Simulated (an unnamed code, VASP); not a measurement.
# BeS in two plane-wave programs, part 2 of 2

One calculation is typed for both programs; each brings its own data sets and cutoff. How far apart do they land?

VASP 6.6.1 and the unnamed code.

So far: The starting structure; the unnamed code: band structure, HSE06; VASP: band structure, HSE06.

## 3. VASP: band structure, HSE06 (continued)

Level of this step: HSE06; plane waves and PAW (S, Be) (VASP).

Numbers of over 12 decimals in the logs are rounded to 6 here.

OUTCAR, selected parts (step 3):

```text
ion  position               nearest neighbor table
   1  0.250  0.250  0.250-   2 2.11   2 2.11   2 2.11   2 2.11
   2  0.000  0.000  0.000-   1 2.11   1 2.11   1 2.11   1 2.11

  LATTYP: Found a face centered cubic cell.
 ALAT       =     4.8703032978

 Subroutine GETGRP returns: Found 24 space group operations
 (whereof 24 operations were pure point group operations)

The static configuration has the point symmetry T_d .

 Found     10 irreducible k-points:

   k-points           NKPTS =     10   k-points in BZ     NKDIM =    125   number of bands    NBANDS=     10

   dimension x,y,z NGX =    24 NGY =   24 NGZ =   24
   dimension x,y,z NGXF=    48 NGYF=   48 NGZF=   48

   ENCUT  =  350.0 eV  25.72 Ry    5.07 a.u.   5.25  5.25  5.25*2*pi/ulx,y,z

   NELECT =       8.0000    total number of electrons

 k-points in reciprocal lattice and weights: Automatic mesh
   0.00000000  0.00000000  0.00000000       0.008
   0.20000000  0.00000000  0.00000000       0.064
   0.40000000  0.00000000  0.00000000       0.064
   0.20000000  0.20000000  0.00000000       0.048
   0.40000000  0.20000000  0.00000000       0.192
  -0.40000000  0.20000000  0.00000000       0.192
  -0.20000000  0.20000000  0.00000000       0.096
   0.40000000  0.40000000  0.00000000       0.048
  -0.40000000  0.40000000  0.00000000       0.096
  -0.40000000  0.40000000  0.20000000       0.192

  exchange ACFDT corr.  =         0.00000000  see jH, gK, PRB 81, 115126

 average (electrostatic) potential at core
       1 -82.7039       2 -32.6946

 E-fermi :   3.5327

 k-point     1 :       0.0000    0.0000    0.0000
  band No.  band energies     occupation
      1     -11.6179      2.00000
      2       3.3818      2.00000
      3       3.3818      2.00000
      4       3.3818      2.00000
      5      10.2767      0.00000
      6      10.2767      0.00000
      7      10.2767      0.00000
      8      10.3588      0.00000
      9      17.6561      0.00000
    ...

 k-point     2 :       0.2000    0.0000    0.0000
  band No.  band energies     occupation
      1     -11.1405      2.00000
      2       0.7514      2.00000
      3       2.9254      2.00000
      4       2.9254      2.00000
      5      10.0996      0.00000
      6      11.0349      0.00000
      7      11.0349      0.00000
      8      13.0899      0.00000
      9      16.5689      0.00000
    ...

 k-point     3 :       0.4000    0.0000    0.0000
  band No.  band energies     occupation
      1     -10.1084      2.00000
      2      -2.3742      2.00000
      3       2.3585      2.00000
      4       2.3585      2.00000
      5       9.9868      0.00000
      6      11.2434      0.00000
      7      11.2434      0.00000
      8      15.6588      0.00000
      9      18.5486      0.00000
    ...

  energy-cutoff  :      350.00
  volume of cell :       28.88
      direct lattice vectors                 reciprocal lattice vectors
     0.000000000  2.435151649  2.435151649    -0.205326022  0.205326022  0.205326022
     2.435151649  0.000000000  2.435151649     0.205326022 -0.205326022  0.205326022
     2.435151649  2.435151649  0.000000000     0.205326022  0.205326022 -0.205326022

 POSITION                                       TOTAL-FORCE (eV/Angst)
 -----------------------------------------------------------------------------------
      1.21758      1.21758      1.21758         0.000000      0.000000      0.000000
      0.00000      0.00000      0.00000        -0.000000     -0.000000     -0.000000
 -----------------------------------------------------------------------------------
    total drift:                               -0.000001      0.000000     -0.000000

  FREE ENERGIE OF THE ION-ELECTRON SYSTEM (eV)
  ---------------------------------------------------
  free  energy   TOTEN  =       -11.3976633094 eV

  energy  without entropy=      -11.3976633094  energy(sigma->0) =      -11.39766331

 total charge
# of ion       s       p       d       tot
------------------------------------------
    1        1.300   2.544   0.000   3.844
    2        0.380   0.639   0.000   1.020
--------------------------------------------------
tot          1.680   3.184   0.000   4.864

[... 3 further parts left out ...]
```

## 4. Side by side

Known differences besides the PAW data sets themselves: exact exchange at q = 0 is treated differently, which shows on coarse meshes; VASP keeps PBE cores, the unnamed code makes them for the functional; the cutoff is 420 eV in the unnamed code and 350 eV in VASP; VASP takes a coarser grid for exact exchange (PRECFOCK = Fast). Total energies have different zeros and are not compared.

Both answers:

```
                     quantity  unnamed  VASP  difference
gap over the path points (eV)   4.109  4.100      +0.009
```

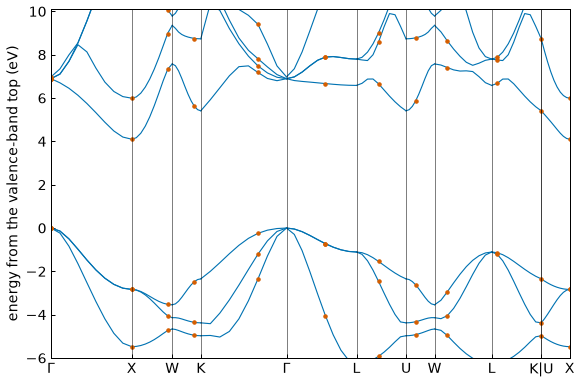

Bands from VASP (lines) and levels from the unnamed code (dots). Dots without a line are higher empty bands that the VASP plot leaves out.

Levels at points of the path, from each program's valence-band top (eV; 3 filled, then empty):

```
k (reciprocal lattice)                            unnamed                               VASP
     0.000 0.000 0.000      0.00 0.00 0.00 6.90 6.90 6.90      0.00 0.00 0.00 6.89 6.89 6.89
     0.500 0.000 0.500  -5.47 -2.83 -2.83 4.11 6.00 14.42  -5.48 -2.83 -2.83 4.10 5.99 14.44
     0.500 0.222 0.722  -4.72 -4.05 -3.52 7.33 8.98 10.06  -4.73 -4.05 -3.52 7.33 8.99 10.07
     0.403 0.347 0.750  -4.95 -4.35 -2.47 5.62 8.74 11.69  -4.95 -4.35 -2.47 5.62 8.76 11.71
     0.125 0.125 0.250   -2.35 -1.21 -0.24 7.18 7.49 7.82   -2.35 -1.21 -0.24 7.18 7.49 7.82
     0.278 0.278 0.278   -4.04 -0.72 -0.72 6.67 7.89 7.89   -4.04 -0.72 -0.72 6.67 7.89 7.89
     0.556 0.389 0.556   -5.92 -2.46 -1.54 6.66 8.58 9.00   -5.92 -2.46 -1.54 6.66 8.58 9.01
     0.583 0.250 0.667  -4.92 -4.32 -2.62 5.86 8.77 11.39  -4.92 -4.33 -2.62 5.86 8.78 11.40
     0.500 0.306 0.694  -4.96 -4.04 -2.94 7.41 8.64 10.42  -4.96 -4.05 -2.95 7.41 8.64 10.44
     0.486 0.486 0.528   -6.25 -1.21 -1.14 6.68 7.76 7.88   -6.25 -1.21 -1.14 6.68 7.76 7.88
```

Among the levels compared (up to four filled and three empty ones at each point), filled levels agree within 5 meV and empty ones within 25 meV.

## 5. Results

```json
{
 "difference in gap over the path points (band structure, HSE06)": "0.0092 eV"
}
```

What this shows: The difference in gap over the path points is 0.0092 eV (band structure, HSE06), within the 0.08 eV picked in this series as the mark of a large difference. 1 further run on this material is not shown. Differences of this kind measure data sets and numerical settings, not the functional's error against experiment.

What the underlying runs cost (SCF and bands, HSE06, BeS, 2 atoms, k-mesh 5×5×5), on shared hosts:

| program | cutoff | hardware | wall time |
| --- | --- | --- | --- |
| VASP | 350 eV | 4 MPI ranks of Intel Xeon 6975P-C (Granite Rapids) | not given |
| unnamed code | 420 eV | 4 threads of Arm Neoverse V1 | 11 s |

[Lines on the potential files, build, host, timing and source positions are cut from VASP's logs without a mark.]

[Logs are printed without paths, hosts, clocks, repeated set-up lines and the standing remarks that a program may print on its own settings, such as how far it seeks lower states.]

[Hosts, paths, dates, database ids (printed as entryN), source tags and the programs' standing remarks are cut or masked in the printed files.]
